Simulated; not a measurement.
## Run report: LiZn8Sn8O24 (charge +1), geometry relaxation (part 1 of 3)

The run: geometry relaxation of LiZn8Sn8O24 (defect cell, 41 atoms in the cell, total charge +1). Method and program: DFT PBE, scalar-relativistic, plane waves, PAW, no spin polarisation.

The structure derives from a Materials Project entry. It belongs to a series of runs on one base structure; here: Li interstitial, charge +1, atoms relaxed at the host's cell.

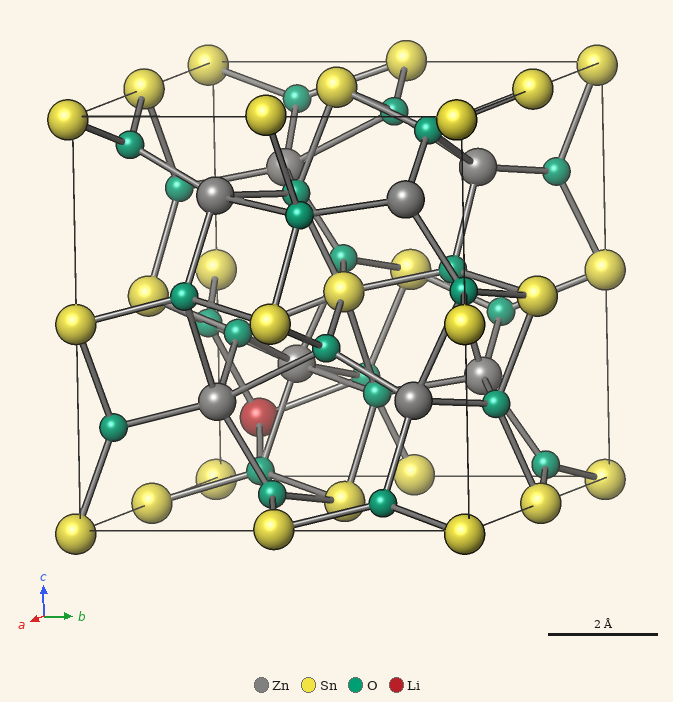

The input geometry (ball-and-stick view of the cell of the calculation, seen slightly off an axis). An atom can appear more than once, as a periodic image.

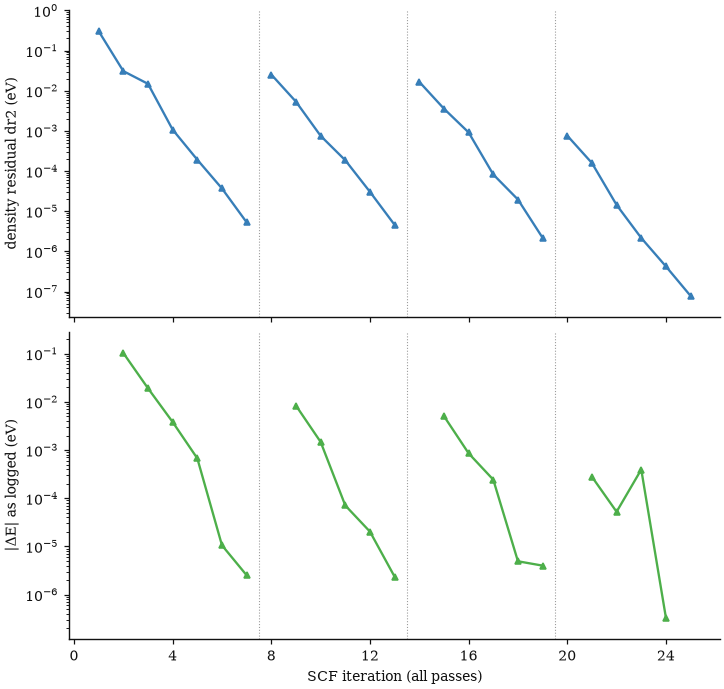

Convergence of the self-consistent field: density residual dr2 and size of the energy change against the SCF iteration. The dotted lines part the SCF passes of the relaxation: geometry steps, rejected trials and re-solves on a re-selected basis. The passes take 7, 6, 6 and 6 iterations.

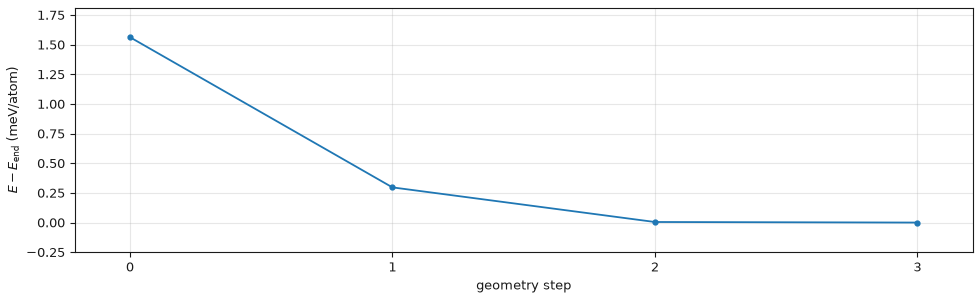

Progress of the relaxation, step by step (the first geometry is step 0 here and step 1 in the log).

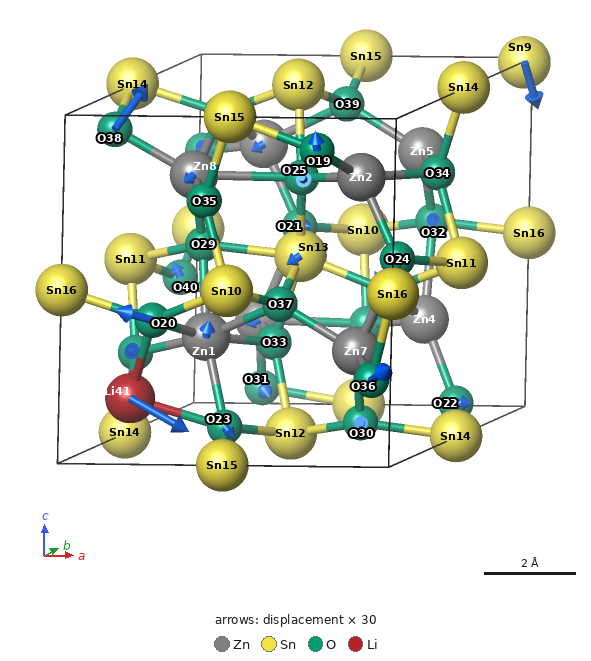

The starting structure with the displacements as blue arrows, magnified 30 times (ball-and-stick view of the cell of the calculation, seen slightly off an axis). Over 3 geometry steps the energy falls by 1.6 meV per atom. Largest force component: 0.65 eV/Å at the start, 0.0071 eV/Å at the end. Li41 moves most: 0.051 Å. Largest moves by element: Li 0.051 Å, O 0.048 Å, Sn 0.041 Å, Zn 0.014 Å. The cell doesn't change. Distances before and after: Sn14–O38 2.193 → 2.153 Å, O23–Li41 2.188 → 2.149 Å, O36–Li41 2.048 → 2.087 Å, Sn9–O28 2.101 → 2.063 Å. Among the angles that change: O20–Li41–O36 89.8° → 86.8°, Sn10–O20–Li41 136.7° → 134.1°, O19–Sn9–O31 174.1° → 176.5°. (Atoms are counted from 1 in the order of the input.)

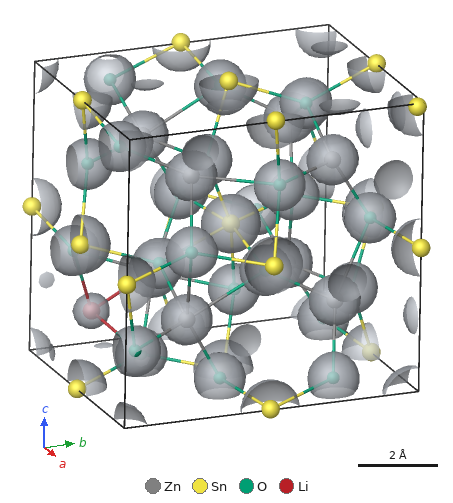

Isosurface of the valence pseudo-density at 1.5 e/Å³ (grey), seen slightly off an axis. Sticks mark near contacts. The outline is the calculation cell. At this value the density breaks into separate islands; it holds about 65 % of the electrons treated as valence (semicore included). It is pinched off along the Zn–O (2.00 Å), Sn–O (2.04 Å), Li–O (2.09 Å) and Sn–O (2.08 Å) contacts. On the grid the lowest density along these lines, outside the cores, is 0.56 e/Å³ (Zn–O, 2.00 Å), 0.69 e/Å³ (Sn–O, 2.04 Å), 0.23 e/Å³ (Li–O, 2.09 Å) and 0.64 e/Å³ (Sn–O, 2.08 Å). The fields are those of the smooth PAW valence density.

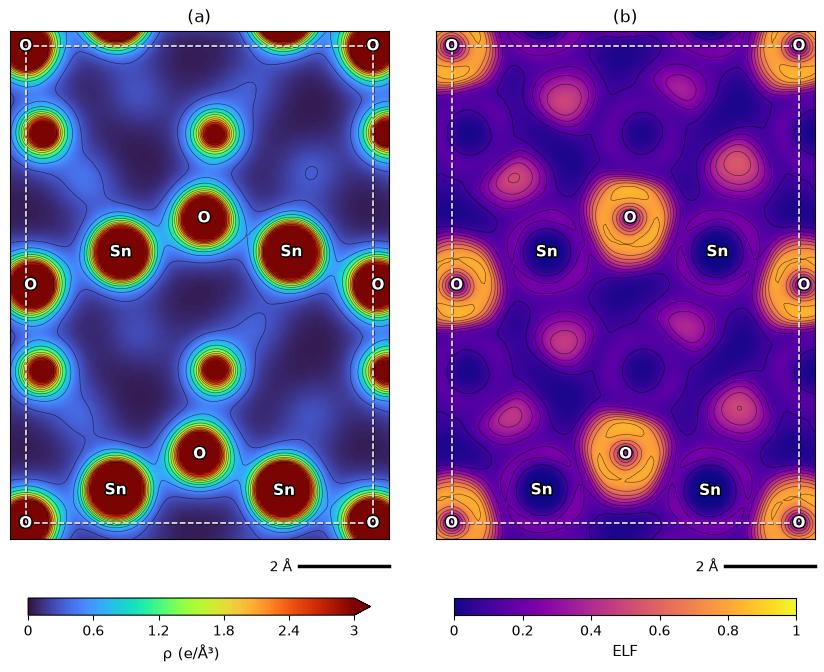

(a) valence electron density; (b) electron localisation function on the (110) plane of the calculation cell. Atoms in the plane: Sn and O. Sn–O (2.04 Å): ρ at the midpoint is about 0.69 e/Å³; the ELF is about 0.25 at the midpoint. Sn–O (2.06 Å): ρ at the midpoint is about 0.66 e/Å³; the ELF is about 0.25 at the midpoint. Sn–O (2.12 Å): ρ at the midpoint is about 0.59 e/Å³; the ELF is about 0.25 at the midpoint. Away from the nuclei the density in this plane falls to 0.04 e/Å³ at its lowest.

These pictures come from the run below.

**Input**
```yaml
crystal:
  lattice:
    - [5.3422875537, -3.0843711572, 4.7366376261]
    - [0.0, 6.1687423145, 4.7366376261]
    - [-5.3422875537, -3.0843711572, 4.7366376261]
  atoms:
    - { symbol: Zn, position: [0.3126381821, 0.3142387848, 0.3127826216] }
    - { symbol: Zn, position: [0.7826313973, 0.284488867, 0.7805974956] }
    - { symbol: Zn, position: [0.2841440876, 0.780026437, 0.7837424909] }
    - { symbol: Zn, position: [0.7795640312, 0.7829058585, 0.2849256228] }
    - { symbol: Zn, position: [0.7680948345, 0.7683227488, 0.7693108208] }
    - { symbol: Zn, position: [0.2817723962, 0.7817250855, 0.2792681882] }
    - { symbol: Zn, position: [0.781285647, 0.278383632, 0.28275865] }
    - { symbol: Zn, position: [0.2781351265, 0.2821869035, 0.7824272024] }
    - { symbol: Sn, position: [-0.0170705458, -0.0182198852, -0.0102310649] }
    - { symbol: Sn, position: [0.4984141705, 0.0039955629, 0.5003270767] }
    - { symbol: Sn, position: [0.0036703792, 0.4995015936, 0.4993465841] }
    - { symbol: Sn, position: [0.4992232536, 0.4988050613, 0.0047439682] }
    - { symbol: Sn, position: [0.5113908447, 0.5117100804, 0.512412664] }
    - { symbol: Sn, position: [-0.0010285834, 0.4973450565, 0.0030078965] }
    - { symbol: Sn, position: [0.4969990928, 0.0024141336, 3.44084e-05] }
    - { symbol: Sn, position: [0.0018112177, -0.0008703339, 0.4981093959] }
    - { symbol: O, position: [0.7547719764, 0.5521139871, 0.4084732301] }
    - { symbol: O, position: [0.2464638023, 0.5533329451, 0.9131779552] }
    - { symbol: O, position: [0.7413322568, 0.0524735088, 0.8976732815] }
    - { symbol: O, position: [0.2503146768, 0.0664167823, 0.4025762033] }
    - { symbol: O, position: [0.4074340884, 0.7550916173, 0.5527860901] }
    - { symbol: O, position: [0.896566655, 0.7416993776, 0.0528736311] }
    - { symbol: O, position: [0.4015786996, 0.2482299142, 0.0655633684] }
    - { symbol: O, position: [0.9120811981, 0.2467399923, 0.5538915216] }
    - { symbol: O, position: [0.5517563504, 0.407856986, 0.75580376] }
    - { symbol: O, position: [0.0646134635, 0.4017968447, 0.2487799009] }
    - { symbol: O, position: [0.5529160212, 0.9125819423, 0.2475477348] }
    - { symbol: O, position: [0.0521450525, 0.8970052125, 0.7423563347] }
    - { symbol: O, position: [0.2538190194, 0.4181712123, 0.5587668982] }
    - { symbol: O, position: [0.7481182223, 0.4037553081, 0.0548904132] }
    - { symbol: O, position: [0.2374676171, 0.9224944532, 0.059099046] }
    - { symbol: O, position: [0.7482700195, 0.906020968, 0.5456656246] }
    - { symbol: O, position: [0.417927756, 0.5581806534, 0.2548879533] }
    - { symbol: O, position: [0.9058423231, 0.5446888839, 0.7493250052] }
    - { symbol: O, position: [0.4033236658, 0.0542136021, 0.7491543789] }
    - { symbol: O, position: [0.9177267681, 0.0604850684, 0.2383684243] }
    - { symbol: O, position: [0.5577345188, 0.2541523569, 0.418974729] }
    - { symbol: O, position: [0.0554237945, 0.2349205694, 0.9185250317] }
    - { symbol: O, position: [0.5443895246, 0.7487424364, 0.9068488972] }
    - { symbol: O, position: [0.0538355244, 0.7483599058, 0.4043656994] }
    - { symbol: Li, position: [0.1511076659, 0.1571223922, 0.1617513062] }
  host:
    lattice:
      - [2.6711437769, 1.5421855786, 4.7366376261]
      - [-2.6711437769, 1.5421855786, 4.7366376261]
      - [0.0, -3.0843711572, 4.7366376261]
    atoms:
      - { symbol: Zn, position: [0.2833957694, 0.2833957694, 0.2833957694] }
      - { symbol: Zn, position: [0.7833957694, 0.7833957694, 0.7833957694] }
      - { symbol: Sn, position: [0.001858715, 0.001858715, 0.001858715] }
      - { symbol: Sn, position: [0.501858715, 0.501858715, 0.501858715] }
      - { symbol: O, position: [0.8933014651, 0.2133780819, 0.6066649685] }
      - { symbol: O, position: [0.6066649685, 0.8933014651, 0.2133780819] }
      - { symbol: O, position: [0.2133780819, 0.6066649685, 0.8933014651] }
      - { symbol: O, position: [0.1066649685, 0.7133780819, 0.3933014651] }
      - { symbol: O, position: [0.7133780819, 0.3933014651, 0.1066649685] }
      - { symbol: O, position: [0.3933014651, 0.1066649685, 0.7133780819] }
total_charge: 1
basis:
  ecutwfc: 420
  xc_grid: 2
kpoints:
  mp_grid: { grid: [2, 2, 2], shift: [0.5, 0.5, 0.5] }
hamiltonian:
  xc: pbe
scf:
  occupations: { method: gaussian, width: 0.01 }
output:
  forces: true
  stress: false
  eigenvalues: true
  charged_corrections:
    defect_position: [0.14583333, 0.125, 0.14583333]
    epsilon: [[14.5475, 0.0, 0.0], [0.0, 14.5475, 0.0], [0.0, 0.0, 26.5534]]
  write_density: true
  write_potential: true
  elf: true
  volumetric_format: npy
relax:
  adjacent_minimum: "off"
  f_tol: 0.025
  max_steps: 45
```

Command:
```bash
dft run input.yaml --threads 4 --pin off --max-ram 10240MiB --backend cpu --events-out ev --progress --plain --runs-dir out
```

**Output**
```
Engine: dft, aarch64-unknown-linux-gnu
Pseudopotentials: kind: paw
Pseudopotential: Zn, paw, valence charge 12, recommended cutoff 420 eV (normal), Zn.paw
Pseudopotential: Sn, paw, valence charge 14, recommended cutoff 420 eV (normal), Sn.paw
Pseudopotential: O, paw, valence charge 6, recommended cutoff 420 eV (normal), O.paw
Pseudopotential: Li, paw, valence charge 3, recommended cutoff 420 eV (normal), Li.paw
Functional definition: PBE
  parameter kappa = 0.804
  parameter beta = 0.06672455060314922
  exchange = pbe_x(kappa = kappa, mu = beta*pi^2/3)
  correlation = pbe_c(beta = beta)
Crystal: 41 atoms, lattice volume = 468.290 Å³
Basis set: ecut = 420 eV, 9093 PW (Γ), exchange–correlation on 108×108×108 points (8 copies of the dense FFT grid, shifted against one another)
Bands: 218, of which v1, the nominal top of the filled ones, is band 177 counted from 1 (176 counted from 0)
Symmetry: 1 space group operations
Space group: P1 (ITA 1), of the structure as read, at distance tolerance 7.8e-5 Å
k-points: 4 of 8 (time reversal used)
Non-local potential: Zn, projectors of the file, l = 0: 2, l = 1: 2, l = 2: 3, l = 3: 1
Non-local potential: Sn, projectors of the file, l = 0: 2, l = 1: 2, l = 2: 2, l = 3: 2
Non-local potential: O, projectors of the file, l = 0: 2, l = 1: 2, l = 2: 1
Non-local potential: Li, projectors of the file, l = 0: 3, l = 1: 2, l = 2: 1
PAW form: soft (Blöchl's): semilocal exchange-correlation on the pseudo side does not see the compensation charge
PAW one-centre angular grid: Zn, 590 points (default); XC on 64 Gauss nodes
PAW one-centre angular grid: Sn, 590 points (default); XC on 64 Gauss nodes
PAW one-centre angular grid: O, 110 points (default); XC on 64 Gauss nodes
PAW one-centre angular grid: Li, 110 points (default); XC on 64 Gauss nodes
Initial density: superposition of atomic densities (neutral atoms scaled as one to the charged cell's electrons: chi_scale 0, normalization atom), corrected by the library's trained network
Initial wavefunctions: pseudopotential atomic-orbital guess
Functional: x = pbe(κ = 0.804, μ = 0.2195149727645171), c = pbe(β = 0.06672455060314922)
SCF iter   1: F=—  HF=-88581.449506 eV  |F-HF|=—  |Δ(HF+E_count)|=         —  Δρ=9.94e-3  dr2=3.03e-1  ethr=1.77e-3  ⟨swp⟩=6.0  Hψ=3705  notcnv=0  defer=44
preconditioner: auto → Resta (q_TF=auto, 2.604 Å⁻¹)  ε∞=4.7  [insulator: Δε(μ)=2.441 eV  Ē_g=16.702 eV  σ=0.010 eV  W_gap=1.00  n_scr=152 (ndim 8)  ℏωp=32.2 eV  f_vac=0.012  D(μ)=0.00/eV (n_scr^D=0)  ε∞_Penn≈4.7]
SCF iter   2: F=—  HF=-88581.346243 eV  |F-HF|=—  |Δ(HF+E_count)|=   1.03e-1  Δρ=2.55e-3  dr2=3.07e-2  ethr=8.55e-5  ⟨swp⟩=2.0  Hψ=1437  notcnv=0  defer=148
SCF iter   3: F=—  HF=-88581.327100 eV  |F-HF|=—  |Δ(HF+E_count)|=   1.91e-2  Δρ=1.66e-3  dr2=1.48e-2  ethr=8.68e-6  ⟨swp⟩=2.0  Hψ=1379  notcnv=0  defer=148
SCF iter   4: F=—  HF=-88581.323290 eV  |F-HF|=—  |Δ(HF+E_count)|=   3.81e-3  Δρ=6.09e-4  dr2=1.07e-3  ethr=4.18e-6  ⟨swp⟩=2.0  Hψ=1172  notcnv=0  defer=148
SCF iter   5: F=—  HF=-88581.323960 eV  |F-HF|=—  |Δ(HF+E_count)|=   6.70e-4  Δρ=2.57e-4  dr2=1.91e-4  ethr=3.03e-7  ⟨swp⟩=2.0  Hψ=1376  notcnv=0  defer=148
SCF iter   6: F=—  HF=-88581.323950 eV  |F-HF|=—  |Δ(HF+E_count)|=   1.05e-5  Δρ=9.42e-5  dr2=3.67e-5  ethr=5.39e-8  ⟨swp⟩=2.0  Hψ=1268  notcnv=0  defer=148
SCF iter   7: F=-88581.323950 eV  HF=-88581.323947 eV  |F-HF|=2.79e-6  |Δ(HF+E_count)|=   2.51e-6  Δρ=3.23e-5  dr2=5.28e-6  ethr=4.41e-9  ⟨swp⟩=17.0  Hψ=9050  notcnv=0
SCF 1 converged in 7 iterations: F = -88581.323950 eV  dr2 = 5.28e-6
  greatest PAW one-centre occupation: 1.000 electrons in one spin orbital (limit 2), on the Li atom at site 40 (counted from 0), in its partial waves of l = 0
relax step   1: F+E_penalty+E_count = -88581.32395023 eV  Δ(F+E_penalty+E_count) = +0.000e0 eV  max|allowed force component| = 6.464e-1 eV/Å  Δτ_max = 0.0000 Å  (7 SCF iters, dr2 threshold 1.56e-5 eV, accepted)
Initial density: handed on by an earlier stage of this run
Initial wavefunctions: those handed on with the density
iter 1 solved again at ethr=7.19e-6 eV; its pass at ethr=3.10e-3 eV (dr2=2.55e-2 eV) is discarded
SCF iter   1: F=—  HF=-88581.385796 eV  |F-HF|=—  |Δ(HF+E_count)|=         —  Δρ=3.49e-3  dr2=2.52e-2  ethr=7.19e-6  ⟨swp⟩=2.0  Hψ=2596  notcnv=0  defer=148
preconditioner: auto → Resta (q_TF=auto, 2.604 Å⁻¹)  ε∞=4.8  [insulator: Δε(μ)=2.390 eV  Ē_g=16.584 eV  σ=0.010 eV  W_gap=1.00  n_scr=152 (ndim 8)  ℏωp=32.2 eV  f_vac=0.013  D(μ)=0.00/eV (n_scr^D=0)  ε∞_Penn≈4.8]
SCF iter   2: F=—  HF=-88581.377449 eV  |F-HF|=—  |Δ(HF+E_count)|=   8.35e-3  Δρ=1.63e-3  dr2=5.32e-3  ethr=7.13e-6  ⟨swp⟩=2.0  Hψ=1436  notcnv=0  defer=148
SCF iter   3: F=—  HF=-88581.375984 eV  |F-HF|=—  |Δ(HF+E_count)|=   1.47e-3  Δρ=4.20e-4  dr2=7.50e-4  ethr=1.50e-6  ⟨swp⟩=2.0  Hψ=1444  notcnv=0  defer=148
SCF iter   4: F=—  HF=-88581.375913 eV  |F-HF|=—  |Δ(HF+E_count)|=   7.05e-5  Δρ=1.90e-4  dr2=1.85e-4  ethr=2.12e-7  ⟨swp⟩=2.0  Hψ=1252  notcnv=0  defer=148
SCF iter   5: F=—  HF=-88581.375893 eV  |F-HF|=—  |Δ(HF+E_count)|=   2.02e-5  Δρ=6.87e-5  dr2=3.03e-5  ethr=5.22e-8  ⟨swp⟩=2.0  Hψ=1168  notcnv=0  defer=148
SCF iter   6: F=-88581.375888 eV  HF=-88581.375891 eV  |F-HF|=2.90e-6  |Δ(HF+E_count)|=   2.34e-6  Δρ=3.21e-5  dr2=4.56e-6  ethr=7.38e-9  ⟨swp⟩=17.5  Hψ=9051  notcnv=0
SCF 2 converged in 6 iterations: F = -88581.375888 eV  dr2 = 4.56e-6
relax step   2: F+E_penalty+E_count = -88581.37588802 eV  Δ(F+E_penalty+E_count) = -5.194e-2 eV  max|allowed force component| = 2.185e-1 eV/Å  Δτ_max = 0.0389 Å  (6 SCF iters, dr2 threshold 2.61e-5 eV, accepted)
SCF iter   1: F=—  HF=-88581.393526 eV  |F-HF|=—  |Δ(HF+E_count)|=         —  Δρ=2.62e-3  dr2=1.66e-2  ethr=4.29e-5  ⟨swp⟩=3.0  Hψ=1620  notcnv=0  defer=148
preconditioner: auto → Resta (q_TF=auto, 2.604 Å⁻¹)  ε∞=4.8  [insulator: Δε(μ)=2.410 eV  Ē_g=16.591 eV  σ=0.010 eV  W_gap=1.00  n_scr=152 (ndim 8)  ℏωp=32.2 eV  f_vac=0.013  D(μ)=0.00/eV (n_scr^D=0)  ε∞_Penn≈4.8]
SCF iter   2: F=—  HF=-88581.388474 eV  |F-HF|=—  |Δ(HF+E_count)|=   5.05e-3  Δρ=1.23e-3  dr2=3.56e-3  ethr=4.68e-6  ⟨swp⟩=2.0  Hψ=1713  notcnv=0  defer=148
SCF iter   3: F=—  HF=-88581.387620 eV  |F-HF|=—  |Δ(HF+E_count)|=   8.53e-4  Δρ=4.51e-4  dr2=9.13e-4  ethr=1.00e-6  ⟨swp⟩=2.0  Hψ=1432  notcnv=0  defer=148
SCF iter   4: F=—  HF=-88581.387862 eV  |F-HF|=—  |Δ(HF+E_count)|=   2.42e-4  Δρ=1.22e-4  dr2=8.19e-5  ethr=2.58e-7  ⟨swp⟩=2.0  Hψ=1231  notcnv=0  defer=148
SCF iter   5: F=—  HF=-88581.387867 eV  |F-HF|=—  |Δ(HF+E_count)|=   4.90e-6  Δρ=6.80e-5  dr2=1.95e-5  ethr=2.31e-8  ⟨swp⟩=2.0  Hψ=1432  notcnv=0  defer=148
SCF iter   6: F=-88581.387862 eV  HF=-88581.387863 eV  |F-HF|=9.03e-7  |Δ(HF+E_count)|=   3.98e-6  Δρ=2.28e-5  dr2=2.17e-6  ethr=8.43e-10  ⟨swp⟩=15.0  Hψ=7647  notcnv=0
SCF 3 converged in 6 iterations: F = -88581.387862 eV  dr2 = 2.17e-6
```

Cost: the PBE relaxation behind this (41 atoms in its input) took 2.1 min (wall time) on 4 threads of Arm Neoverse V1, with a peak memory of 2.2 GiB. The machine was shared, and the program was a development build.
